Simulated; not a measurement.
Single-point calculation, with input and output: Ba$_{2}$YRuO$_{6}$ (part 1 of 2)

System: Ba$_{2}$YRuO$_{6}$ (Fm-3m, 20 atoms in the cell).
Method: DFT PBE+U, scalar-relativistic, plane waves, PAW, Ueff = 2.5 eV on Ru d, spin-polarised.

The structure derives from an entry of the Crystallography Open Database. Figures and captions count atoms from 1; the log counts them from 0 in places.

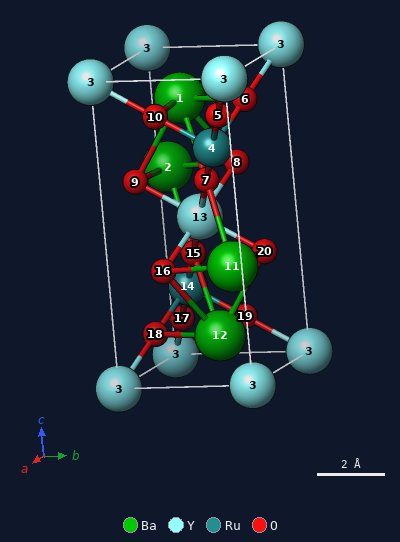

Fig. 1: The structure as given in the input (ball-and-stick view of the reduced cell, seen slightly off an axis; atoms are numbered from 1 in the order of the input).

**Input file**
```yaml
crystal:
  lattice:
    - [-4.2030207715, -4.2030207715, 8.406041543]
    - [-8.406041543, -4.2030207715, 4.2030207715]
    - [-4.2030207715, -8.406041543, 4.2030207715]
  atoms:
    - { symbol: Ba, position: [0.625, -0.375, -0.375] }
    - { symbol: Ba, position: [1.875, -1.125, -1.125] }
    - { symbol: "Y", position: [0.0, 0.0, 0.0] }
    - { symbol: Ru, position: [1.25, -0.75, -0.75], spin: 3.0 }
    - { symbol: O, position: [1.1326114121, -0.3978342362, -0.8673885879] }
    - { symbol: O, position: [1.1326114121, -0.8673885879, -0.3978342362] }
    - { symbol: O, position: [1.3673885879, -1.1021657638, -0.6326114121] }
    - { symbol: O, position: [1.3673885879, -0.6326114121, -1.1021657638] }
    - { symbol: O, position: [0.8978342362, -0.6326114121, -0.6326114121] }
    - { symbol: O, position: [1.6021657638, -0.8673885879, -0.8673885879] }
    - { symbol: Ba, position: [1.125, 0.125, 0.125] }
    - { symbol: Ba, position: [2.375, -0.625, -0.625] }
    - { symbol: "Y", position: [0.5, 0.5, 0.5] }
    - { symbol: Ru, position: [1.75, -0.25, -0.25], spin: -3.0 }
    - { symbol: O, position: [1.6326114121, 0.1021657638, -0.3673885879] }
    - { symbol: O, position: [1.6326114121, -0.3673885879, 0.1021657638] }
    - { symbol: O, position: [1.8673885879, -0.6021657638, -0.1326114121] }
    - { symbol: O, position: [1.8673885879, -0.1326114121, -0.6021657638] }
    - { symbol: O, position: [1.3978342362, -0.1326114121, -0.1326114121] }
    - { symbol: O, position: [2.1021657638, -0.3673885879, -0.3673885879] }
basis:
  ecutwfc: 420
  ecutrho_ratio: 4
kpoints:
  mp_grid: { grid: [3, 3, 3] }
hamiltonian:
  xc: pbe
  hubbard: { sites: [{ species: Ru, l: d, u_eff: 2.5 }] }
scf:
  occupations: { method: gaussian, width: 0.05 }
output:
  forces: true
  stress: true
  eigenvalues: true
  populations: true
  hubbard: { sites: [{ species: Ru, l: d }] }
magnetization:
  spin_polarized: true
```

Run on 8 threads of Intel Xeon @ 2.70GHz, 189 GiB of memory available, shared host.

Launched with:
```bash
dft run input.yaml --threads 8 --pin off --max-ram 22528MiB --backend cpu --events-out ev --progress --plain --runs-dir out
```

**Output**
```
basis.fft_grid_basis auto: the FFT boxes are laid along the combinations [[1, 0, -1], [0, 1, -1], [0, 0, 1]] of the cell's own vectors, 5.944, 5.944 and 10.295 Å long. The dense box has 40×40×72 points. Along the cell's own vectors, as sized, it would have 72×72×72, 3.24 times as many. Of the 12 symmetry operations that the crystal satisfies within crystal.symmetry.tolerance (time reversal apart; of a slab, those that keep its plane) the dense box along the cell's own vectors carries 12, and the one as laid loses 8 of those. basis.fft_grid_basis: typed keeps the cell's own vectors: state it where this run's energies or levels are differenced outside the engine with another run's, or held beside a run that keeps those vectors.
Ba: projections on atomic orbitals take those of the free atom [Kr 4d10] 5s2 5p6 6s2, of charge +0.00 (hamiltonian.pseudopotentials.projection_atoms); the dataset's partial waves leave at most 9.7e-6 of an orbital's norm unspanned inside its sphere
Y: projections on atomic orbitals take those of the free atom [Ar 3d10] 4s2 4p6 4d1 5s2, of charge +0.00 (hamiltonian.pseudopotentials.projection_atoms); the dataset's partial waves leave at most 3.7e-6 of an orbital's norm unspanned inside its sphere
Ru: projections on atomic orbitals take those of the free atom [Ar 3d10] 4s2 4p6 4d7 5s1, of charge +0.00 (hamiltonian.pseudopotentials.projection_atoms); the dataset's partial waves leave at most 8.1e-6 of an orbital's norm unspanned inside its sphere
O: projections on atomic orbitals take those of the free atom [He] 2s2 2p4, of charge +0.00 (hamiltonian.pseudopotentials.projection_atoms); the dataset's partial waves leave at most 1.9e-8 of an orbital's norm unspanned inside its sphere
Engine: dft, x86_64-unknown-linux-gnu
Pseudopotentials: kind: paw
Pseudopotential: Ba, paw, valence charge 10, recommended cutoff 420 eV (normal), Ba.paw
Pseudopotential: Y, paw, valence charge 11, recommended cutoff 420 eV (normal), Y.paw
Pseudopotential: Ru, paw, valence charge 16, recommended cutoff 420 eV (normal), Ru.paw
Pseudopotential: O, paw, valence charge 6, recommended cutoff 420 eV (normal), O.paw
Functional definition: PBE
  parameter kappa = 0.804
  parameter beta = 0.06672455060314922
  exchange = pbe_x(kappa = kappa, mu = beta*pi^2/3)
  correlation = pbe_c(beta = beta)
Crystal: 20 atoms, lattice volume = 296.992 Å³
Basis set: ecut = 420 eV, 5805 PW (Γ), FFT grids on a1−a3, a2−a3, a3, exchange–correlation on 80×80×144 points (8 copies of the dense FFT grid, shifted against one another)
Bands: 106, of which v1, the nominal top of the filled ones, is band 83 counted from 1 (82 counted from 0)
Symmetry: 12 space group operations
Space group: R-3m (ITA 166), of the structure as read, at distance tolerance 6.7e-5 Å
Magnetic group: BNS 166.102 (UNI 1332), of the structure as read, at distance tolerance 6.7e-5 Å
k-points: 6 of 27
Non-local potential: Ba, projectors of the file, l = 0: 3, l = 1: 2, l = 2: 2, l = 3: 2
Non-local potential: Y, projectors of the file, l = 0: 3, l = 1: 2, l = 2: 2, l = 3: 1
Non-local potential: Ru, projectors of the file, l = 0: 3, l = 1: 2, l = 2: 2, l = 3: 1
Non-local potential: O, projectors of the file, l = 0: 2, l = 1: 2, l = 2: 1
PAW form: soft (Blöchl's): semilocal exchange-correlation on the pseudo side does not see the compensation charge
PAW one-centre angular grid: Ba, 194 points (default); XC on 64 Gauss nodes
PAW one-centre angular grid: Y, 590 points (default); XC on 64 Gauss nodes
PAW one-centre angular grid: Ru, 590 points (default); XC on 64 Gauss nodes
PAW one-centre angular grid: O, 110 points (default); XC on 64 Gauss nodes
Initial density: superposition of atomic densities (chi_scale 0.1, normalization cell, long waves kept (reshape's long-wave potential 0.01 eV rms))
Starting moments: Σ|m| = 6 μB on 2 of 20 sites
Starting magnetic order: antiferromagnet; a translation exchanges its spin sublattices: spin-degenerate at every k-point
Initial wavefunctions: pseudopotential atomic-orbital guess
Functional: x = pbe(κ = 0.804, μ = 0.2195149727645171), c = pbe(β = 0.06672455060314922)
SCF iter   1: F=—  HF=-50094.750976 eV  |F-HF|=—  |Δ(HF+E_count)|=         —  Δρ=6.38e-2 (↑6.38e-2 ↓6.38e-2)  dr2=1.05e2  dr2_m=2.00e0  M=0.000 μB ∫|m|=5.480 μB  β_m=0.30  ethr=3.10e-3  ⟨swp⟩=8.7  Hψ=3053  notcnv=0  defer=7
preconditioner: auto → Resta (q_TF=auto, 2.476 Å⁻¹)  ε∞=5.2  [insulator: Δε(μ)=0.302 eV  Ē_g=11.839 eV  σ=0.050 eV  W_gap=1.00  n_scr=66 (ndim 8)  ℏωp=24.2 eV  f_vac=0.000  D(μ)=0.00/eV (n_scr^D=0)  ε∞_Penn≈5.2]
spin=Collinear: Resta preconditioning applied to the charge; magnetization (m = ρ↑ − ρ↓) channel mixes plain (no charge-response kernel on spin).
SCF iter   2: F=—  HF=-50079.772624 eV  |F-HF|=—  |Δ(HF+E_count)|=    1.50e1  Δρ=2.88e-2 (↑2.88e-2 ↓2.88e-2)  dr2=1.72e1  dr2_m=6.02e-1  M=0.000 μB ∫|m|=6.207 μB  β_m=0.30  ethr=3.10e-3  ⟨swp⟩=4.0  Hψ=1364  notcnv=0  defer=102
SCF iter   3: F=—  HF=-50077.118771 eV  |F-HF|=—  |Δ(HF+E_count)|=    2.65e0  Δρ=1.78e-2 (↑1.78e-2 ↓1.78e-2)  dr2=1.73e0  dr2_m=3.80e-1  M=0.000 μB ∫|m|=6.134 μB  β_m=0.30  ethr=3.10e-3  ⟨swp⟩=3.8  Hψ=1032  notcnv=0  defer=106
SCF iter   4: F=—  HF=-50077.240053 eV  |F-HF|=—  |Δ(HF+E_count)|=   1.21e-1  Δρ=1.43e-2 (↑1.43e-2 ↓1.43e-2)  dr2=1.48e0  dr2_m=2.34e-1  M=0.000 μB ∫|m|=6.147 μB  β_m=0.30  ethr=1.04e-3  ⟨swp⟩=3.0  Hψ=1278  notcnv=0  defer=108
SCF iter   5: F=—  HF=-50077.152957 eV  |F-HF|=—  |Δ(HF+E_count)|=   8.71e-2  Δρ=9.09e-3 (↑9.09e-3 ↓9.09e-3)  dr2=2.84e-1  dr2_m=1.54e-1  M=0.000 μB ∫|m|=6.098 μB  β_m=0.30  ethr=8.91e-4  ⟨swp⟩=3.0  Hψ=772  notcnv=0  defer=108
SCF iter   6: F=—  HF=-50077.184800 eV  |F-HF|=—  |Δ(HF+E_count)|=   3.18e-2  Δρ=6.37e-3 (↑6.37e-3 ↓6.37e-3)  dr2=1.71e-2  dr2_m=1.06e-1  M=0.000 μB ∫|m|=6.060 μB  β_m=0.30  ethr=1.71e-4  ⟨swp⟩=4.0  Hψ=1279  notcnv=0  defer=108
SCF iter   7: F=—  HF=-50077.234677 eV  |F-HF|=—  |Δ(HF+E_count)|=   4.99e-2  Δρ=4.92e-3 (↑4.92e-3 ↓4.92e-3)  dr2=3.19e-3  dr2_m=6.48e-2  M=0.000 μB ∫|m|=6.042 μB  β_m=0.30  ethr=1.03e-5  ⟨swp⟩=3.0  Hψ=1044  notcnv=0  defer=108
SCF iter   8: F=—  HF=-50077.260852 eV  |F-HF|=—  |Δ(HF+E_count)|=   2.62e-2  Δρ=3.92e-3 (↑3.92e-3 ↓3.92e-3)  dr2=1.11e-3  dr2_m=4.16e-2  M=0.000 μB ∫|m|=6.029 μB  β_m=0.30  ethr=1.92e-6  ⟨swp⟩=2.0  Hψ=1025  notcnv=0  defer=108
SCF iter   9: F=—  HF=-50077.277484 eV  |F-HF|=—  |Δ(HF+E_count)|=   1.66e-2  Δρ=3.06e-3 (↑3.06e-3 ↓3.06e-3)  dr2=4.21e-3  dr2_m=2.49e-2  M=0.000 μB ∫|m|=6.021 μB  β_m=0.30  ethr=6.71e-7  ⟨swp⟩=3.5  Hψ=1070  notcnv=0  defer=108
Mixer restart at iter 9: flushing history
spin-set hold released at iteration 9 (site moments contracting): the magnetisation degrees of freedom join the quasi-Newton model from the next iteration; the mixer history was flushed
SCF iter  10: F=—  HF=-50077.286437 eV  |F-HF|=—  |Δ(HF+E_count)|=   8.95e-3  Δρ=2.51e-3 (↑2.51e-3 ↓2.51e-3)  dr2=1.12e-4  dr2_m=1.71e-2  M=0.000 μB ∫|m|=6.011 μB  β_m=0.65  ethr=6.71e-7  ⟨swp⟩=3.0  Hψ=1032  notcnv=0  defer=108
SCF iter  11: F=—  HF=-50077.301930 eV  |F-HF|=—  |Δ(HF+E_count)|=   1.55e-2  Δρ=1.15e-3 (↑1.15e-3 ↓1.15e-3)  dr2=4.98e-3  dr2_m=2.46e-3  M=0.000 μB ∫|m|=5.992 μB  β_m=0.70  ethr=6.77e-8  ⟨swp⟩=4.0  Hψ=1593  notcnv=0  defer=108
SCF iter  12: F=—  HF=-50077.303652 eV  |F-HF|=—  |Δ(HF+E_count)|=   1.72e-3  Δρ=2.44e-4 (↑2.44e-4 ↓2.44e-4)  dr2=2.29e-4  dr2_m=1.01e-4  M=0.000 μB ∫|m|=5.975 μB  β_m=0.81  ethr=6.77e-8  ⟨swp⟩=3.0  Hψ=1556  notcnv=0  defer=108
SCF iter  13: F=—  HF=-50077.303693 eV  |F-HF|=—  |Δ(HF+E_count)|=   4.16e-5  Δρ=8.31e-5 (↑8.31e-5 ↓8.31e-5)  dr2=5.01e-5  dr2_m=5.62e-6  M=0.000 μB ∫|m|=5.973 μB  β_m=0.76  ethr=6.77e-8  ⟨swp⟩=2.0  Hψ=1065  notcnv=0  defer=108
SCF iter  14: F=—  HF=-50077.303685 eV  |F-HF|=—  |Δ(HF+E_count)|=   8.43e-6  Δρ=1.08e-5 (↑1.08e-5 ↓1.08e-5)  dr2=9.55e-7  dr2_m=1.57e-7  M=0.000 μB ∫|m|=5.972 μB  β_m=0.88  ethr=3.02e-8  ⟨swp⟩=2.0  Hψ=979  notcnv=0  defer=108
SCF iter  15: F=—  HF=-50077.303685 eV  |F-HF|=—  |Δ(HF+E_count)|=   1.04e-7  Δρ=2.91e-6 (↑2.91e-6 ↓2.91e-6)  dr2=1.03e-7  dr2_m=6.65e-9  M=0.000 μB ∫|m|=5.972 μB  β_m=0.94  ethr=5.75e-10  ⟨swp⟩=2.0  Hψ=1023  notcnv=0  defer=108
SCF iter  16: F=-50077.303685 eV  HF=-50077.303685 eV  |F-HF|=2.29e-9  |Δ(HF+E_count)|=   1.93e-8  Δρ=5.69e-7 (↑5.69e-7 ↓5.69e-7)  dr2=2.64e-9  dr2_m=3.38e-10  M=0.000 μB ∫|m|=5.972 μB  ethr=6.02e-11  ⟨swp⟩=14.0  Hψ=3496  notcnv=0
SCF 1 converged in 16 iterations: F = -50077.303685 eV  dr2 = 2.64e-9
  greatest PAW one-centre occupation: 0.999 electrons in one spin orbital (limit 2), on the Ru atom at site 13 (counted from 0), in its partial waves of l = 0
```

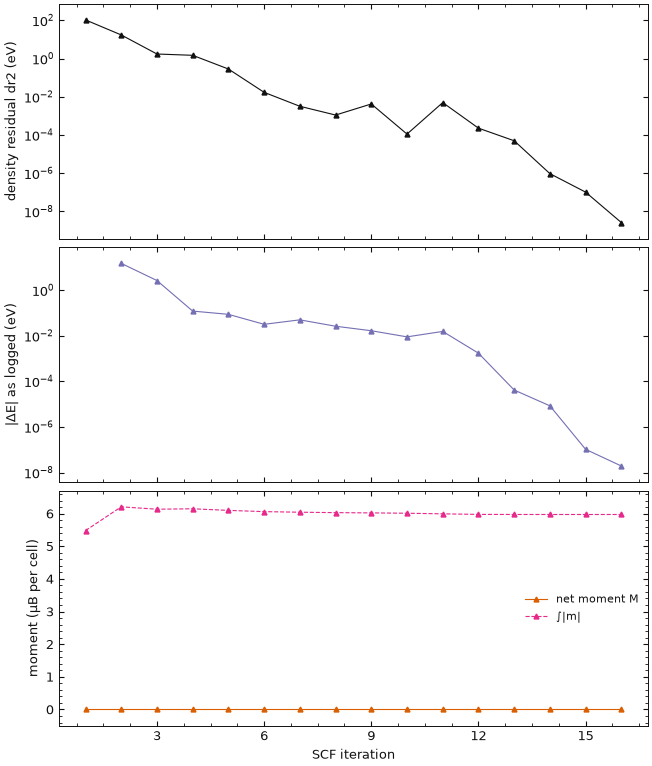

Fig. 2: Convergence of the self-consistent field: density residual dr2, size of the energy change and magnetic moment against the SCF iteration. The residual falls unevenly and jumps up by a factor of two or more 2 times on the way down. The net moment stays at 0.0 μB per cell.

```
SCF converged after 16 iterations
Magnetization: 0.0000 μB (83.0000 up, 83.0000 down)
Absolute magnetization: 5.9874 μB (∫|ρ↑−ρ↓|, with the PAW one-centre terms)
Spin contamination: 2.9339 ħ² per cell (⟨S²⟩ above its minimum at these occupations)
Per-site moments (μB) at R_I (Å): [(0.006155532652164383, 1.2270794483702698), (0.006155532652164258, 1.227079448370271), (-1.8672774707700343e-16, 0.919658056983757), (1.5531828710456403, 0.8140880112599924), (0.10104942643922153, 0.8140880112599929), (0.10104942643922138, 0.8140880112599924), (0.10104942643922152, 0.8140880112599924), (0.10104942643922167, 0.8140880112599924), (0.10104942643922174, 0.8140880112599932), (0.10104942643922155, 0.8140880112599932), (-0.006155532652164455, 1.2270794483702694), (-0.006155532652164259, 1.2270794483702694), (1.9327363366749757e-16, 0.919658056983757), (-1.5531828710456403, 0.8140880112599924), (-0.10104942643922148, 0.8140880112599924), (-0.10104942643922145, 0.8140880112599924), (-0.10104942643922159, 0.8140880112599924), (-0.10104942643922166, 0.8140880112599924), (-0.10104942643922167, 0.8140880112599924), (-0.10104942643922152, 0.8140880112599924)]
Free energy (F): -50077.303685 eV
Harris-Foulkes:  -50077.303685 eV  (|F-HF|=2.29e-9)
Internal energy: -50077.303685 eV  (E = F + TS)
E sigma→0 (E₀):  -50077.303685 eV
Fermi energy:    10.550733 eV
--- Per-component energies (eV) ---
  E_band       = -619.531329
  E_kinetic    = 4404.911634
  E_local      = -10763.385725  (includes V_loc(G=0)·N_el)
  E_nonlocal   = 1584.689467
  E_hartree    = 3915.524388
  E_xc         = -2292.642908
  E_vxc        = -2558.105496  (∫ρ·V_xc dr)
  E_hubbard    = 4.372927  (on-site DFT+U / exact-exchange correction)
  E_vhub       = -6.330161  (the Hubbard potential's part of the band-sum identity)
  E_paw        = -35366.332916  (= ΣΔE_a)
  E_vpaw       = -1112.387926  (= ΣTr[D̂ρ^β])
  E_aug_tail   = 0.028830  (compensation charges beyond the density's cutoff)
  E_ewald      = -11564.469382
  E_smearing   = -0.000000  (= −TS)
  E_closure    = 0.000000  (closes the sum)
  Σ components = -50077.303685   (vs F -50077.303685, Δ=0.00e0)
```

The PBE+U single point behind this (20 atoms in its input) took 7.1 s of wall time on 8 threads of Intel Xeon at 2.7 GHz. The machine was shared, and the program was a development build.
